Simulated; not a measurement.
# An extra electron or hole in glassy Al2O3 (180 atoms): runs compared

Does an extra electron or hole in glassy Al2O3 (180 atoms) stay spread out, or do the atoms trap it?

Computed with an electronic-structure code: Kohn-Sham DFT, PBE, PAW (set soft_1), plane waves.

**1. The cell as built**

The cell holds 180 atoms: 72 Al and 108 O. Its edges and angles: a = 12.596 Å, b = 12.596 Å, c = 12.596 Å, α = 90.0°, β = 90.0°, γ = 90.0°. 180 atoms (72 Al, 108 O) placed at random at 3.05 g/cm³, melted at 4500 K for 20 ps at fixed volume with the Morse and Coulomb pair potential with partial charges (Pedone, Malavasi, Menziani, Cormack and Segre, J. Phys. Chem. B 110, 11780 (2006)). Quenched from 4500 K to 300 K at 20 K/ps and fixed volume, held 5 ps. The starting density is a measured one.

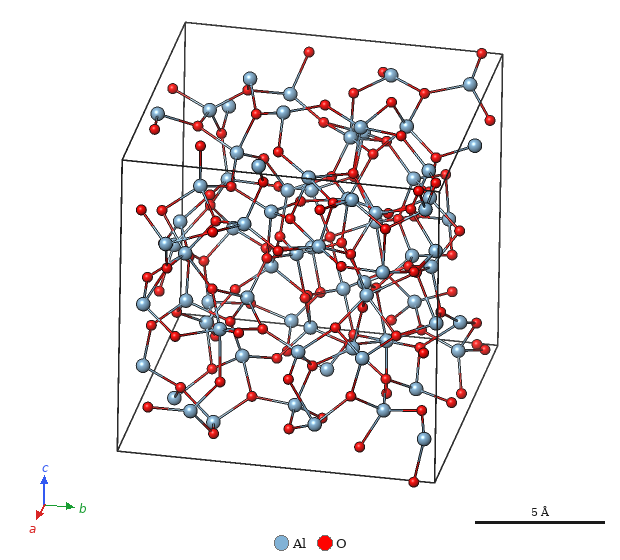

The cell as built. Bonds to atoms that aren't drawn are left out. Some periodic images of atoms are drawn too.

What the set-up can't give: The quench rate of 20 K/ps is orders of magnitude faster than experiment, which tends to freeze in extra defects. The network of bonds at the start is that of the classical potential that made the cell, and needn't be the one that DFT or experiment would give. The Brillouin zone is sampled at Γ only, in a cell whose shortest periodic width is 13 Å.

**2. The reference run**

The reference is a single point at the end of the relaxation.

The charged cells start from the geometry of this run, on a uniform background, with spin and a narrow Fermi–Dirac smearing.

Its input, with most atom lines left out:

```yaml
crystal:
  lattice:
    - [12.5958, 0.0, 0.0]
    - [0.0, 12.5958, 0.0]
    - [0.0, 0.0, 12.5958]
  atoms:
    - { symbol: Al, position: [0.10801, 0.34635, 0.83573] }
    - { symbol: Al, position: [0.62816, 0.67616, 0.24104] }
    - { symbol: Al, position: [0.86429, 0.35844, 0.75667] }
    - { symbol: Al, position: [0.92712, 0.41649, 0.98235] }
    - { symbol: Al, position: [0.47346, 0.65772, 0.40372] }
    - { symbol: Al, position: [0.23001, 0.57131, 0.77563] }
    - { symbol: Al, position: [0.95056, 0.80311, 0.67959] }
    [... atom lines 8 to 180 left out ...]
kpoints:
  mp_grid: { grid: [1, 1, 1] }
hamiltonian:
  xc: pbe
  pseudopotentials: { kind: paw, paw: { folder: soft_1 } }
scf:
  occupations: { method: fixed }
output:
  forces: true
  stress: true
  populations: true
  dos:
    method: { smearing: { sigma: 0.15 } }
    de: 0.1
    projected: { site_lists: { Al: [Al], O: [O] } }
  eigenvalues: true
  write_density: true
  write_potential: true
  volumetric_format: npy
```

```
free energy per atom   : -556.8296 eV/atom
r.m.s. force component : 0.00681 eV/Å
pressure               : 0.613 GPa
```

Filled and empty levels are parted by 3.43 eV (at Γ alone); a semilocal functional tends to put such gaps too low. In a disordered cell it changes from sample to sample, and tail or defect levels can set it.

**3. The runs**

Each row is one run, on 4 threads of Arm Neoverse V1, shared host. The free energy is the program's total, comparable only between runs with the same functional, potentials and atoms; between charge states it hangs on the program's zero of potential.

```csv
run,atoms,outcome,"ionic steps, all passes",free energy (eV),time,host memory (GiB)
Single point at the start,180,converged,-,-100218.344,43 s,2.8
Relaxation,180,converged,8,-100229.330,3.6 min,2.8
Single point at the relaxed geometry,180,converged,-,-100229.330,78 s,3.1
"An extra electron, atoms held",180,converged,-,-100220.782,3.2 min,5.6
"An extra electron, atoms relaxed",180,converged,2,-100220.787,3.4 min,5.5
"An extra electron, levels at the relaxed geometry",180,converged,-,-100220.787,3.2 min,5.6
Neutral at the geometry of the electron,180,converged,-,-100229.328,74 s,3.1
"An extra hole, atoms held",180,converged,-,-100234.261,4.2 min,5.6
"An extra hole, atoms relaxed",180,converged,6,-100234.381,12 min,5.5
"An extra hole, levels at the relaxed geometry",180,converged,-,-100234.381,3.7 min,5.6
Neutral at the geometry of the hole,180,converged,-,-100229.090,73 s,3.1
```

In some runs the program notes that starting moments were not kept.

The surroundings of O79, which holds the most spin of the extra hole after relaxation, nearest first, numbered as they follow in the input and with coordinates relative to it.

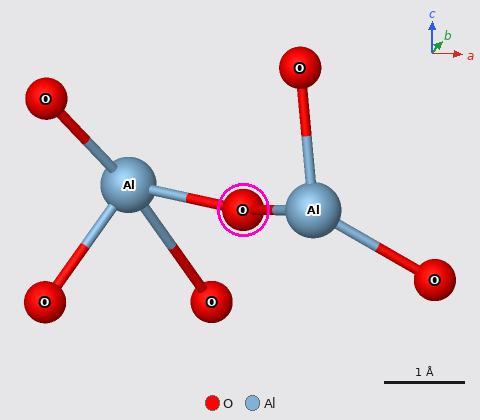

The atoms of the table, within 2.8 Å (arrows a, b, c point along x, y, z); some may hide others; the central atom is ringed.

```csv
atom,x,y,z,distance (Å),intrinsic-atomic-orbital charge (e),moment (μB)
O79,0.00,0.00,0.00,0.00,-0.81,0.19
Al7,1.21,-1.16,0.40,1.72,1.37,0.00
Al70,-1.64,0.55,0.06,1.73,1.35,0.00
O168,1.00,-0.98,2.20,2.60,-0.86,0.06
O157,-0.87,1.76,-1.75,2.63,-0.85,0.04
O117,-2.46,-0.46,-1.26,2.80,-0.87,0.00
O180,2.67,-0.70,-0.53,2.82,-0.90,0.00
O76,-2.44,-0.44,1.40,2.85,-0.88,0.01
```

**4. Energies and spread of the extra charge**

Energies are differences within one cell and functional; the shift is the gain plus the neutral cell's energy at the new geometry, that is how much cheaper the vertical process becomes there. The spread is the participation number of the site moments (1/Σw², over the spin inside atomic spheres), with the atom that holds the largest share and the spin that the spheres hold in all.

```csv
carrier,"charged less neutral, atoms held (eV)",gain on relaxing (eV),"neutral cell at that geometry, less the reference (eV)",shift of the vertical energy (eV),"spread, atoms held","spread, relaxed"
electron,8.548,0.006,0.002,0.007,-,-
hole,-4.932,0.120,0.240,0.359,24; O79 11 % of 0.81 μB,9; O79 23 % of 0.82 μB
```

**5. What came out**

The extra electron gains 0.0058 eV as the atoms relax: so small a gain shows no trapping at this level. The cell with the electron keeps a moment of only 0.00 μB where one unpaired electron should give 1 μB: the carrier is shared between both spins, which can hide trapping. The extra hole gains 0.12 eV as the atoms relax, and its spin goes from about 24 to 9 atoms: a partial localisation as the atoms move, with the largest share on O79. The O79–O168 distance goes from 2.70 to 2.60 Å. The hole is shared among 2 partly filled levels, as near-degenerate levels under the smearing give, and as self-interaction favours. Adding the two vertical energies gives 3.62 eV, against a gap of 3.43 eV in the neutral cell. The zero of the potential cancels in this sum; the excess isn't taken apart here: charging of a small cell, filling of bands on a coarse mesh and the attraction to the background can all enter.

Caveats: Single energies of charged cells hang on the program's zero of potential. In the spin-polarised runs the search for a state of lower energy was switched off. No distortion was seeded, so a trapped state behind a barrier can't be found. Local and semilocal functionals favour spread-out charges, so trapping can be missed. Charged cells carry a uniform background, with no correction for images.

The DFT runs together took 38 min of wall time.

[Logs are printed without paths, hosts, clocks, repeated set-up lines and the standing remarks that a program may print on its own settings, such as how far it seeks lower states.]

[Hosts, paths, dates, database ids (printed as entryN), source tags and the programs' standing remarks are cut or masked in the printed files.]
